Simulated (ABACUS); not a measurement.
## Band-structure run, with input and output: MnS (part 1 of 2)

MnS (Fm-3m, 2 atoms in the cell), computed with Kohn-Sham DFT of a periodic cell, r2SCAN, SG15 ONCV 1.2 PBE, spin-polarised (ABACUS 3.10.1).

The structure derives from an entry of the Crystallography Open Database. It belongs to a series of runs on one base structure; here: bands on the converged density.

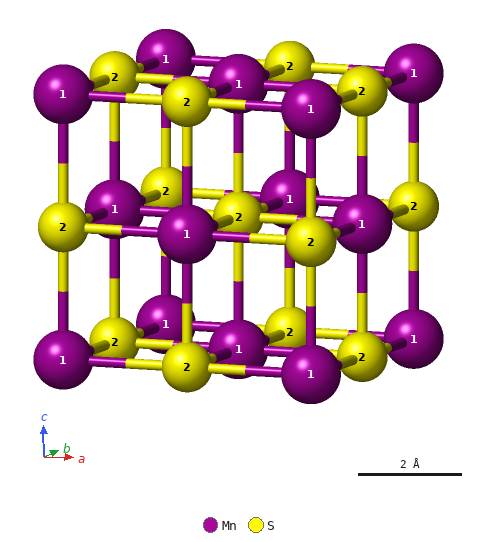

*The structure as given in the input (ball-and-stick view of the cell 4 times as large as that of the calculation, set on its symmetry axes, seen slightly off an axis; atoms are numbered from 1 in the order of the input).*

Near neighbours in the crystal (not all of them lie inside the picture): Mn has 6 S at 2.60 Å; S has 6 Mn at 2.60 Å.

Input file:
```
INPUT_PARAMETERS
suffix              MnS
calculation         nscf
basis_type          pw
pseudo_dir          ./
symmetry            -1
dft_functional      MGGA_X_R2SCAN+MGGA_C_R2SCAN
ecutwfc             112.0
pseudo_rcut         10
nspin               2
nbands              23
ks_solver           dav
smearing_method     fd
smearing_sigma      0.00367493
scf_thr             1e-08
scf_nmax            100
mixing_type         broyden
mixing_beta         0.4
mixing_tau          1
init_chg            file
pw_diag_thr         1e-07
out_band            1
kpar                4
```

File STRU:
```
ATOMIC_SPECIES
Mn 54.9380 Mn_ONCV_PBE-1.2.upf
S 32.0600 S_ONCV_PBE-1.2.upf

LATTICE_CONSTANT
1.8897261246

LATTICE_VECTORS
3.6833192200 0.0000000000 0.0000000000
1.8416596100 3.1898480148 0.0000000000
1.8416596100 1.0632826716 3.0074175496

ATOMIC_POSITIONS
Direct

Mn
0.0
1
0.0000000000 0.0000000000 0.0000000000 1 1 1 mag 4

S
0.0
1
0.5000000000 0.5000000000 0.5000000000 1 1 1 mag 0
```

File KPT:
```
K_POINTS
12
Line
0.00000000 0.00000000 0.00000000 10 // G
0.50000000 0.00000000 0.50000000 10 // X
0.50000000 0.25000000 0.75000000 10 // W
0.37500000 0.37500000 0.75000000 10 // K
0.00000000 0.00000000 0.00000000 10 // G
0.50000000 0.50000000 0.50000000 10 // L
0.62500000 0.25000000 0.62500000 10 // U
0.50000000 0.25000000 0.75000000 10 // W
0.50000000 0.50000000 0.50000000 10 // L
0.37500000 0.37500000 0.75000000 1 // K
0.62500000 0.25000000 0.62500000 10 // U
0.50000000 0.00000000 0.50000000 1 // X
```

Hardware: 4 threads of Intel Xeon (Granite Rapids), 16 GiB of memory available, shared host.

Launched with:
```bash
OMP_NUM_THREADS=1 mpirun -np 4 abacus > log
```

Output:
```
ABACUS v3.10.1

               Atomic-orbital Based Ab-initio Computation at UStc

 ------------------------------------------------------------------------------------

 READING GENERAL INFORMATION
                           global_out_dir = OUT.MnS/
                           global_in_card = INPUT
                               pseudo_dir = ./
                              orbital_dir =
                                    DSIZE = 4
                                    GSIZE = 1

 READING UNITCELL INFORMATION
                                    ntype = 2
                  lattice constant (Bohr) = 1.88973
              lattice constant (Angstrom) = 1

 READING ATOM TYPE 1
                               atom label = Mn
                      L=0, number of zeta = 1
                      L=1, number of zeta = 1
                      L=2, number of zeta = 1
             number of atom for this type = 1
               magnetization of element 1 = 4

 READING ATOM TYPE 2
                               atom label = S
                      L=0, number of zeta = 1
                      L=1, number of zeta = 1
                      L=2, number of zeta = 1
             number of atom for this type = 1
               magnetization of element 2 = 0

                        TOTAL ATOM NUMBER = 2
DIRECT COORDINATES
    atom                   x                   y                   z     mag                  vx                  vy                  vz
taud_Mn1            0.0000000000        0.0000000000        0.0000000000  4.0000        0.0000000000        0.0000000000        0.0000000000
taud_S1            0.5000000000        0.5000000000        0.5000000000  0.0000        0.0000000000        0.0000000000        0.0000000000

                          Volume (Bohr^3) = 238.451
                             Volume (A^3) = 35.3348

 Lattice vectors: (Cartesian coordinate: in unit of a_0)
             +3.68332                  +0                  +0
             +1.84166            +3.18985                  +0
             +1.84166            +1.06328            +3.00742
 Reciprocal vectors: (Cartesian coordinate: in unit of 2 pi/a_0)
            +0.271494           -0.156747           -0.110837
                   -0           +0.313495           -0.110837
                   +0                  -0           +0.332511
 The esolver type has been set to : ksdft_pw

                PAO radial cut off (Bohr) = 10

 Read in pseudopotential file is Mn_ONCV_PBE-1.2.upf
                     pseudopotential type = NC
          exchange-correlation functional = PBE
                 nonlocal core correction = 0
                        valence electrons = 15
                                     lmax = 2
                           number of zeta = 0
                     number of projectors = 6
                           L of projector = 0
                           L of projector = 0
                           L of projector = 1
                           L of projector = 1
                           L of projector = 2
                           L of projector = 2
 XC functional updated to : MGGA_X_R2SCAN+MGGA_C_R2SCAN
          exchange-correlation functional = MGGA_X_R2SCAN+MGGA_C_R2SCAN
                PAO radial cut off (Bohr) = 10

 Read in pseudopotential file is S_ONCV_PBE-1.2.upf
                     pseudopotential type = NC
          exchange-correlation functional = PBE
                 nonlocal core correction = 0
                        valence electrons = 6
                                     lmax = 1
                           number of zeta = 0
                     number of projectors = 4
                           L of projector = 0
                           L of projector = 0
                           L of projector = 1
                           L of projector = 1
 XC functional updated to : MGGA_X_R2SCAN+MGGA_C_R2SCAN
          exchange-correlation functional = MGGA_X_R2SCAN+MGGA_C_R2SCAN
     initial pseudo atomic orbital number = 0
 The readin total magnetization is 4

 SETUP THE ELECTRONS NUMBER
            electron number of element Mn = 15
      total electron number of element Mn = 15
             electron number of element S = 6
       total electron number of element S = 6
            AUTOSET number of electrons:  = 21
                           occupied bands = 11
                                   NBANDS = 23
                                   NLOCAL = 18

%%%%%%%%%%%%%%%%%%%%%%%%%%%%%%%%%%%%%%%%%%%%%%%%%%%%%%%%%%%%%%%%%%%%%%%%%%%%%%%%%%%%%%%%%%%%%%%%%%%%%%%%%%
 Warning: the number of valence electrons in pseudopotential > 7 for Mn: [Ar] 3d5 4s2
 Pseudopotentials with additional electrons can yield (more) accurate outcomes, but may be less efficient.
 If you're confident that your chosen pseudopotential is appropriate, you can safely ignore this warning.
%%%%%%%%%%%%%%%%%%%%%%%%%%%%%%%%%%%%%%%%%%%%%%%%%%%%%%%%%%%%%%%%%%%%%%%%%%%%%%%%%%%%%%%%%%%%%%%%%%%%%%%%%%

 SETUP THE PLANE WAVE BASIS
 energy cutoff for charge/potential (unit:Ry) = 448
            fft grid for charge/potential = [ 48, 48, 48 ]
                        fft grid division = [ 1, 1, 1 ]
        big fft grid for charge/potential = [ 48, 48, 48 ]
                                     nbxx = 110592
                                     nrxx = 110592

 SETUP PLANE WAVES FOR CHARGE/POTENTIAL
                    number of plane waves = 38301
                         number of sticks = 1507

 PARALLEL PW FOR CHARGE/POTENTIAL
     PROC   COLUMNS(POT)             PW
        1           1507          38301
 --------------- sum -------------------
        1           1507          38301
                            number of |g| = 369
                                  max |g| = 40.5032
                                  min |g| = 0

----------- Double Check Mixing Parameters Begin ------------
mixing_type: broyden
mixing_beta: 0.4
mixing_gg0: 1
mixing_gg0_min: 0.1
mixing_beta_mag: 1.6
mixing_gg0_mag: 0
mixing_ndim: 8
----------- Double Check Mixing Parameters End ------------

 SETUP K-POINTS
                                    nspin = 2
                                   nkstot = 102
K-POINTS DIRECT COORDINATES
 KPOINTS    DIRECT_X    DIRECT_Y    DIRECT_Z  WEIGHT
       1  0.00000000  0.00000000  0.00000000  1.0000
       2  0.05000000  0.00000000  0.05000000  1.0000
       3  0.10000000  0.00000000  0.10000000  1.0000
       4  0.15000000  0.00000000  0.15000000  1.0000
       5  0.20000000  0.00000000  0.20000000  1.0000
       6  0.25000000  0.00000000  0.25000000  1.0000
       7  0.30000000  0.00000000  0.30000000  1.0000
       8  0.35000000  0.00000000  0.35000000  1.0000
       9  0.40000000  0.00000000  0.40000000  1.0000
      10  0.45000000  0.00000000  0.45000000  1.0000
      11  0.50000000  0.00000000  0.50000000  1.0000
      12  0.50000000  0.02500000  0.52500000  1.0000
      13  0.50000000  0.05000000  0.55000000  1.0000
      14  0.50000000  0.07500000  0.57500000  1.0000
      15  0.50000000  0.10000000  0.60000000  1.0000
      16  0.50000000  0.12500000  0.62500000  1.0000
      17  0.50000000  0.15000000  0.65000000  1.0000
      18  0.50000000  0.17500000  0.67500000  1.0000
      19  0.50000000  0.20000000  0.70000000  1.0000
      20  0.50000000  0.22500000  0.72500000  1.0000
      21  0.50000000  0.25000000  0.75000000  1.0000
      22  0.48750000  0.26250000  0.75000000  1.0000
      23  0.47500000  0.27500000  0.75000000  1.0000
      24  0.46250000  0.28750000  0.75000000  1.0000
      25  0.45000000  0.30000000  0.75000000  1.0000
      26  0.43750000  0.31250000  0.75000000  1.0000
      27  0.42500000  0.32500000  0.75000000  1.0000
      28  0.41250000  0.33750000  0.75000000  1.0000
      29  0.40000000  0.35000000  0.75000000  1.0000
      30  0.38750000  0.36250000  0.75000000  1.0000
[... 72 further k points ...]

           k-point number in this process = 26
       minimum distributed K point number = 25
                             nks(nspin=2) = 52
                          nkstot(nspin=2) = 204

[... K-POINTS CARTESIAN COORDINATES: 52 rows ...]

[... K-POINTS DIRECT COORDINATES: 52 rows ...]

 SETUP PLANE WAVES FOR WAVE FUNCTIONS
     energy cutoff for wavefunc (unit:Ry) = 112
              fft grid for wave functions = [ 48, 48, 48 ]
                    number of plane waves = 5817
                         number of sticks = 433

 PARALLEL PW FOR WAVE FUNCTIONS
     PROC   COLUMNS(POT)             PW
        1            433           5817
 --------------- sum -------------------
        1            433           5817

 SETUP NONLOCAL PSEUDOPOTENTIALS IN PLANE WAVE BASIS
 Mn non-local projectors:
 projector 1 L=0
 projector 2 L=0
 projector 3 L=1
 projector 4 L=1
 projector 5 L=2
 projector 6 L=2
 S non-local projectors:
 projector 1 L=0
 projector 2 L=0
 projector 3 L=1
 projector 4 L=1
      TOTAL NUMBER OF NONLOCAL PROJECTORS = 26

 Init Non-Local PseudoPotential table :
 Init Non-Local-Pseudopotential done.

                                     npwx = 4805

 -------------------------------------------
 NONSELF-CONSISTENT
 -------------------------------------------
                                 init_chg = file
 try to read charge from file
 Read in the charge density: OUT.MnS//MnS-CHARGE-DENSITY.restart
 try to read kinetic energy density from file
 Read in the kinetic energy density: OUT.MnS//MnS-TAU-DENSITY.restart

 PW ALGORITHM --------------- ION=   1  ELEC=   1--------------------------------

 k(1/204) Iter steps (avg)=12 threshold=1e-07

 k(2/204) Iter steps (avg)=12 threshold=1e-07

 k(3/204) Iter steps (avg)=12 threshold=1e-07
```
